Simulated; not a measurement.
# V_B in BP (F-43m), charge −3, part 2 of 2

Aim: the structure, spin and electronic states of V_B in BP (F-43m) with charge −3. The model is a cell of 54 host atoms with 1 B taken out.

Plane-wave PAW DFT, r2SCAN; relaxation and single points of a defect supercell at fixed charge in a uniform background.

So far: Starting point; Relaxing the atoms, r2SCAN.

### Step 2. Relaxing the atoms, r2SCAN (continued)

Level of this step: plane-wave PAW DFT, r2SCAN; relaxation of all atoms of a defect supercell at fixed charge in a uniform background; PAW set soft_1.

Relaxation path:

```
step  energy less that of the first step (eV)  largest force component (eV/Å)
   1                                   0.0000                          1.6534
   2                                  -1.2807                          0.8465
   3                                  -1.6277                          0.0739
   4                                  -1.6096                          0.2374
   5                                  -1.6317                          0.0257
   6                                  -1.6321                          0.0200
```

Relaxation step 4 was tried and not accepted.

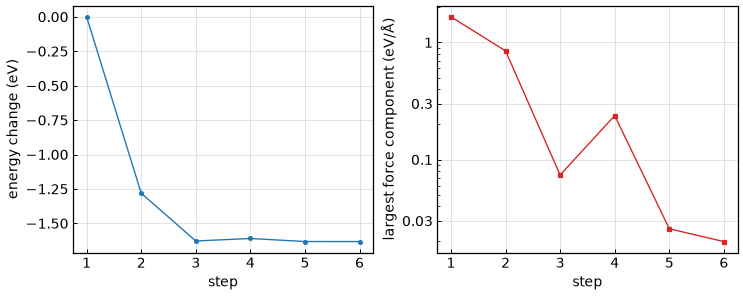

Energy and largest force along the relaxation.

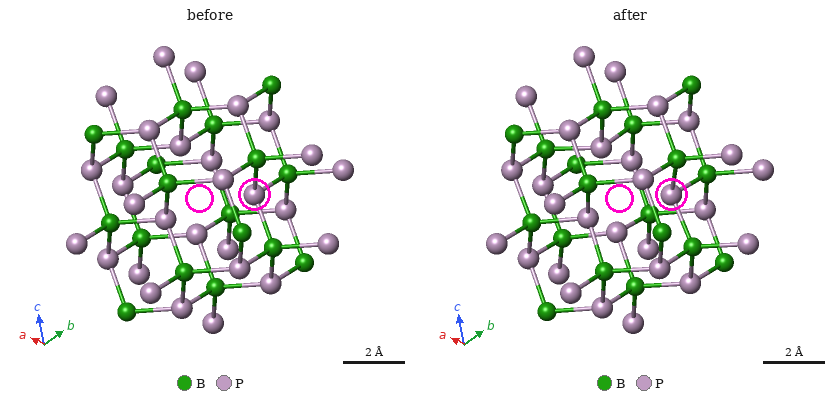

Before and after: the atoms that start within 5 Å of the centre. P28, which moves most, is ringed if it is among them. A ring with no atom in it marks the empty centre.

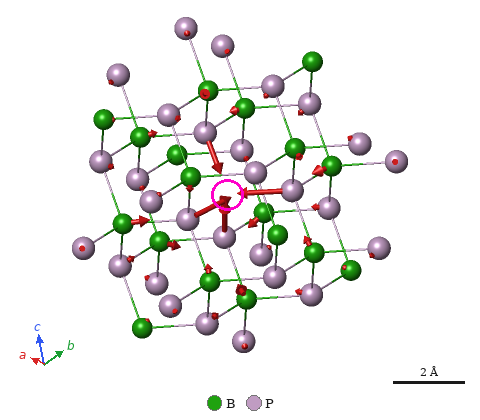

Displacements in the relaxation from the typed sites near the centre, exaggerated, the mean shift taken out; the longest in the cell stands for 0.10 Å. A ring marks the centre wherever it is empty.

The atoms that moved most (Å, from the sites as typed, ahead of the random displacement, the mean shift of all atoms taken out):

```
atom      dx      dy      dz  length
 P28  -0.059   0.076  -0.031   0.101
 P40   0.075  -0.061  -0.027   0.101
 P22   0.056   0.056   0.046   0.091
 P24  -0.046  -0.047   0.048   0.081
  B5   0.028  -0.027   0.017   0.043
 B35  -0.025   0.027   0.013   0.039
 B45   0.011   0.010  -0.034   0.037
 B41   0.009  -0.030   0.005   0.032
```

The largest force component ends at 0.0200 eV/Å, within the tolerance of 0.02 eV/Å. The energy fell by 1.63 eV, counted from the randomly displaced start.

Neighbours of the ideal centre at the end:

```
atom  distance (Å)
 P28         1.835
 P22         1.842
 P40         1.847
 P24         1.854
 B35         3.117
  B5         3.126
 B50         3.134
 B25         3.142
 B45         3.143
  B9         3.144
 B29         3.146
 B43         3.148
 B37         3.149
 B52         3.151
 B41         3.151
 B11         3.158
```

### Step 3. Levels and charges at this geometry

This run also reports how far each state near the gap is spread, and the spin density at the nuclei.

The input, qm3_M2.point/input.yaml:

```yaml
crystal:
  checkpoint: "../qm3_M2.relax.run"
  host: checkpoint
total_charge: -3
basis:
  ecutwfc: 500
  xc_grid: 2
hamiltonian:
  xc: r2scan
  pseudopotentials: { kind: paw, paw: { folder: soft_1 } }
kpoints:
  mp_grid: { grid: [2, 2, 2], shift: [0.5, 0.5, 0.5] }
magnetization:
  spin_polarized: true
  initial_magnetization: 2
  spin_locking: { lock_magnetization: hard }
scf:
  occupations: { method: fixed }
  max_iter: 80
output:
  forces: true
  eigenvalues: true
  charged_corrections:
    epsilon: 9.31
    static_epsilon: 9.42
    defect_position: [0.666667, 0.333333, 0.666667]
  eigenstates: { localisation: true }
  populations: true
  efg: {}
checkpoint:
  read: "../qm3_M2.relax.run"
  write: "../qm3_M2.point.run"
  compress: false
  write_wavefunctions: false
  write_every: 100000
```

The run is started by

```bash
> dft run input.yaml --threads 8 --pin off --max-ram 15073MiB --backend cpu --events-out ev --progress --plain --runs-dir out
```

Numbers of over 12 decimals in the logs are rounded to 6 here.

The program printed:

```text
[...]
crystal.checkpoint: the structure is that of <dir>, a `relax` run, at its step 6: its result, under r2scan at a charge of -3 e; 53 atoms read, 0 with a starting moment; crystal.structure_sha256 for this input is
[...]
Crystal: 53 atoms, lattice volume = 602.196 Å³
Basis set: ecut = 500 eV, 15353 PW (Γ), exchange–correlation on 144×144×144 points (8 copies of the dense FFT grid, shifted against one another)
Bands: 162, of which v1, the nominal top of the filled ones, is band 108 counted from 1 (107 counted from 0)
Symmetry: 1 space group operations
[...]
k-points: 4 of 8 (time reversal used)
[...]
Stability of the state it starts from, as read at its close in the collinear treatment: not read, because the mixer in use, unlike msr1, does not test its closes by its own steps (another_mixer); its run was given moments
Starting moments: Σ|m| = 2 μB on 53 of 53 sites; this step starts from the density that it was given
[...]
SCF iter   1: F=—  HF=-24557.311406 eV  |F-HF|=—  |Δ(HF+E_count)|=         —  Δρ=1.79e-7 (↑1.79e-7 ↓1.69e-7)  dr2=6.41e-10  dr2_τ=2.24e-12  dr2_m=7.17e-12  M=2.000 μB ∫|m|=2.019 μB  β_m=1.20  ethr=1.00e-12  ⟨swp⟩=3.5  Hψ=3066  notcnv=0
[...]
SCF iter   2: F=-24557.311406 eV  HF=-24557.311406 eV  |F-HF|=1.46e-11  |Δ(HF+E_count)|=  8.00e-11  Δρ=1.37e-7 (↑1.37e-7 ↓1.30e-7)  dr2=4.41e-10  dr2_τ=1.25e-12  dr2_m=4.40e-13  M=2.000 μB ∫|m|=2.019 μB  ethr=1.00e-12  ⟨swp⟩=1.0  Hψ=1328  notcnv=0
SCF 1 converged in 2 iterations: F = -24557.311406 eV  dr2 = 4.41e-10
[...]
this state was not tested for a lower state beside it, because the mixer in use, unlike msr1, does not test its closes by its own steps (another_mixer; see scf.mixing.algorithm and scf.lower_state_search)
SCF converged after 2 iterations
Magnetization: 2.0000 μB (109.0000 up, 107.0000 down)
Absolute magnetization: 2.0202 μB (∫|ρ↑−ρ↓|, with the PAW one-centre terms)
[...]
Per-site moments (μB) at R_I (Å): [(0.00592712, 0.798173), (0.017881, 0.797404), (0.00716098, 0.798764), [... 50 left out ...]
Free energy (F): -24557.311406 eV
[...]
Internal energy: -24557.311406 eV  (E = F + TS)
E sigma→0 (E₀):  -24557.311406 eV
Fermi energy:    11.054062 (↑ 11.389192, ↓ 10.718931) eV
[...]
--- Forces (eV/Å), atoms counted from 1 ---
  atom   1  B      0.00123072     0.00062936     0.00012530
  atom   2  P     -0.00451355    -0.00229610    -0.00353963
  [... 2 atoms left out ...]
  atom   5  B     -0.00321963     0.00998254    -0.00577923
  [... 3 atoms left out ...]
  atom   9  B     -0.00012267    -0.00397578     0.00177426
  [... 12 atoms left out ...]
  atom  22  P     -0.00497775     0.01037201    -0.01705483
  [... 1 atom left out ...]
  atom  24  P     -0.00792183     0.00956690    -0.00813419
  atom  25  B      0.00458820     0.00174673    -0.00199266
  [... 2 atoms left out ...]
  atom  28  P     -0.00710218    -0.00121684     0.00722689
  [... 6 atoms left out ...]
  atom  35  B      0.01012486    -0.00537922    -0.00146516
  [... 4 atoms left out ...]
  atom  40  P     -0.00490464    -0.00452903     0.00254491
  [... 4 atoms left out ...]
  atom  45  B     -0.00213685    -0.00370019     0.01556747
  [... 4 atoms left out ...]
  atom  50  B      0.00170365    -0.00082940     0.00422248
  [... 3 atoms left out ...]
  max |Σ_I F_I| component: 2.16e-3 eV/Å
--- PAW observables at the nuclei: V_zz in 10²¹ V/m², potentials from the cell's mean, atoms counted from 1 ---
  [... 8 lines on atoms farther from the defect left out ...]
  atom   5  B  V_zz =    -0.231729   η = 0.5889   by run symmetry: allowed
            electrostatic potential = -326.511736 V   contact ρ = 485.249561 e/Å³   contact ρ_s (e/Å³): all electrons +0.123895, valence +0.136677
  [... 6 lines on atoms farther from the defect left out ...]
  atom   9  B  V_zz =    -0.274246   η = 0.0934   by run symmetry: allowed
[...]
atom  22  P  V_zz =    -7.995524   η = 0.0051   by run symmetry: allowed
[...]
atom  24  P  V_zz =    -5.096842   η = 0.0628   by run symmetry: allowed
[...]
atom  25  B  V_zz =    -0.261660   η = 0.2267   by run symmetry: allowed
[...]
atom  28  P  V_zz =    -3.228490   η = 0.2411   by run symmetry: allowed
[...]
atom  35  B  V_zz =    -0.230345   η = 0.6435   by run symmetry: allowed
[...]
atom  40  P  V_zz =    -3.350686   η = 0.2612   by run symmetry: allowed
[...]
atom  45  B  V_zz =    -0.355067   η = 0.4979   by run symmetry: allowed
[...]
atom  50  B  V_zz =    -0.271484   η = 0.1051   by run symmetry: allowed
[...]
--- Charged-cell corrections in eV (Makov–Payne, q = -3.000 e, ε = 9.310 of the electrons, 9.420 with the ions) ---
[...]
E_corr1          = +2.380537  (monopole, q²α_M/2εL)
  F Makov-Payne    = n/a  (the rows are of the electrons' constant alone; dft place-levels tells what screens the charge)
[...]
--- Band table (eV; the first three rows and the last of 8) ---
[...]
[... further k-points left out ...]
--- Löwdin populations: 53 sites ---
  site symbol       q [e]    m [muB]
     0      B      3.7060     0.0175
     1      P      4.2990     0.0386
  [... 2 atoms left out ...]
     4      B      3.6899     0.0408
  [... 3 atoms left out ...]
     8      B      3.7018     0.0275
  [... 12 atoms left out ...]
    21      P      4.7447     0.0096
  [... 1 atom left out ...]
    23      P      4.6626     0.1786
    24      B      3.6967     0.0310
  [... 2 atoms left out ...]
    27      P      4.6142     0.2654
  [... 6 atoms left out ...]
    34      B      3.6918     0.0434
  [... 4 atoms left out ...]
    39      P      4.6171     0.2621
  [... 4 atoms left out ...]
    44      B      3.7026     0.0263
  [... 4 atoms left out ...]
    49      B      3.6993     0.0234
  [... 3 atoms left out ...]
  spilling = 0.009726 (of n_electrons = 216.000000)
```

The job ended after 24 s (8 threads of Intel Xeon Platinum 8375C at 2.90GHz (Ice Lake), shared host; peak memory 4.4 GiB).

From eigenstates.tsv, first k-point; energies on the run's zero. The participation number counts the atoms that a state is spread over, of 53; bands count from 0.

```
spin  band  energy (eV)  occupation  participation  largest share on  share
down   101        8.380        1.00           40.6               P22   0.05
down   102        8.419        1.00           46.6               P47   0.03
down   103        9.087        1.00           44.3               P24   0.04
down   104        9.099        1.00           44.7               P40   0.03
down   105       10.046        1.00            7.0               P22   0.34
down   106       10.719        1.00            8.7               P24   0.30
down   107       10.845        0.00            9.3               P28   0.22
down   108       11.486        0.00           51.3               P24   0.03
down   109       11.504        0.00           50.7               P28   0.03
down   110       11.530        0.00           49.8               P14   0.03
down   111       11.812        0.00           47.1               P36   0.03
  up   103        9.011        1.00           41.7               P40   0.05
  up   104        9.018        1.00           42.1               P24   0.06
  up   105        9.941        1.00            6.8               P22   0.35
  up   106       10.362        1.00            9.8               P40   0.22
  up   107       10.395        1.00            8.9               P24   0.29
  up   108       11.389        1.00           51.5               P18   0.03
  up   109       11.417        0.00           51.3                P8   0.03
  up   110       11.462        0.00           49.8               P14   0.03
  up   111       11.732        0.00           46.9               P38   0.03
  up   112       11.752        0.00           46.9               P26   0.03
  up   113       11.852        0.00           43.8               P14   0.04
```

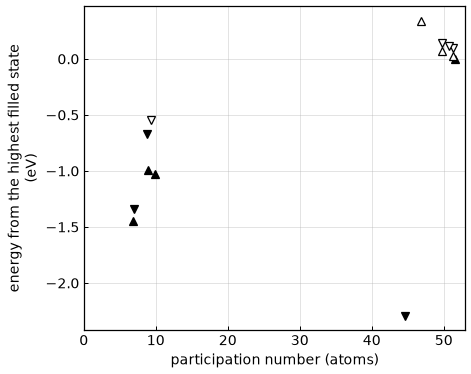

States next to the filling edge at the first k-point: energy against spread. Filled marks are occupied, open marks empty; triangles up and down are the spins.

Under r2SCAN at the first k-point of a 2×2×2 shifted mesh, the highest filled state is spin up, spread over 51 of 53 atoms, and the lowest empty one, 0.54 eV below it, is spin down, spread over 9 of 53 atoms.

Löwdin populations of the atoms near the centre, and their excess over far atoms of the same element, which can also hold differences between inequivalent host sites (the log counts sites from 0):

```
atom  distance from the centre (Å)  electrons  excess
 P28                          1.84      4.614   0.313
 P22                          1.84      4.745   0.444
 P40                          1.85      4.617   0.316
 P24                          1.85      4.663   0.362
 B35                          3.12      3.692  -0.017
  B5                          3.13      3.690  -0.019
 B50                          3.13      3.699  -0.009
 B25                          3.14      3.697  -0.012
```

The largest moments in the atoms' spheres: P28 0.09, P40 0.09, P24 0.06, B35 0.03, B5 0.03, B37 0.02 μB.

Contact couplings A = (2/3) μ0 ge μB gN μN ρs / (2S h), for each element's most abundant magnetic isotope:

```
atom  isotope  distance from the centre (Å)  contact spin density (e/Å³)  A (MHz)
 P28      31P                          1.84                         1.97    263.9
 P40      31P                          1.85                         1.92    258.2
 P24      31P                          1.85                         1.15    154.9
 P20      31P                          4.87                        0.320     43.0
  P4      31P                          4.86                        0.282     37.8
 P16      31P                          4.86                        0.244     32.8
 P18      31P                          5.80                        0.230     30.9
 P34      31P                          4.86                        0.228     30.7
 P38      31P                          3.69                        0.213     28.6
 P32      31P                          4.86                        0.212     28.5
```

From the caveats of place-levels on the r2SCAN run of this state at a 2×2×2 shifted mesh, each cut to its opening words:

- charge −3 (2 μB): it parts from the run at its places by a charge that spreads by about 1.8 Å along one vector (1.3 Å or more is wide), by its potential at epsilon 9.31, taken [...]
- charge −3 (2 μB): its alignment with the host at atomic sites is doubtful: the mean over the far sites moves by +0.1217 eV from their farther parts to their nearer, more than [...]
- charge −3 (2 μB): its moments are held at its close (magnetization.spin_locking), by a field of 0.393 eV a Bohr magneton, and its energy and levels are of the state that this [...]
- charge −3 (2 μB): filled levels lie above empty ones at the fixed electron count
- charge −3 (2 μB): flagged: stability check not made

### Step 4. Summary of results

```yaml
charge: −3
total_moment: 2.00 μB, locked in the input
energy_over_the_lowest_state_of_this_charge_uncorrected: 0.74 eV
energy_gained_in_the_first_finished_relaxation_of_this_state_as_set_up: 1.63 eV, from the randomly displaced start
largest_displacement_from_the_ideal_sites: 0.10 Å
atoms_nearest_to_the_centre: P 1.84, P 1.84, P 1.85, P 1.85, B 3.12, B 3.13, B 3.13, B 3.14, B 3.14, B 3.14, B 3.15, B 3.15, B 3.15, B 3.15 Å
highest_filled_state_at_the_first_k_point: spin up, spread over 51 of 53 atoms
lowest_empty_state_at_the_first_k_point: 0.54 eV below it, spin down, spread over 9 of 53 atoms
```

What this shows: At charge −3 the cell relaxes by 1.63 eV from its start (a figure that depends in part on that start) in its first finished relaxation; after the last one (r2SCAN) atoms stand up to 0.10 Å from the ideal sites; at the first k-point the highest filled state is spread over 51 of 53 atoms and the lowest empty one lies 0.54 eV below it. place-levels (r2SCAN) holds charge −3 at 0 μB (lowest) and 2 μB (0.63 eV over the lowest), and puts (−2/−3) at 1.35 eV (with band filling) (no change of the lowest state) above the valence top, with a gap of 1.34 eV. Another run of this charge, with another spin or start, lies 0.74 eV lower under r2SCAN at a 2×2×2 shifted mesh, so this is not the ground state. The energy fell by 1.632 eV from the randomly displaced start; against the sites as typed, P28 ends farthest off, by 0.10 Å, once the mean shift is taken out. Under r2SCAN the spin or a carrier reads as spread out; as far as it is, those hyperfine couplings shrink as the cell grows and aren't those of a centre alone. Limits: r2SCAN makes the gap too small and tends to spread out bound carriers.

[Logs are printed without paths, hosts, clocks, repeated set-up lines and the standing remarks that a program may print on its own settings, such as how far it seeks lower states.]

[Hosts, paths, dates, database ids (printed as entryN), source tags and the programs' standing remarks are cut or masked in the printed files.]

[A defect's name tells the site on which it was built; relaxed atoms can leave that site.]

[For some hosts the program warned that the k-mesh of the response run may be too coarse for force constants and the static dielectric constant; such warnings are not shown here.]
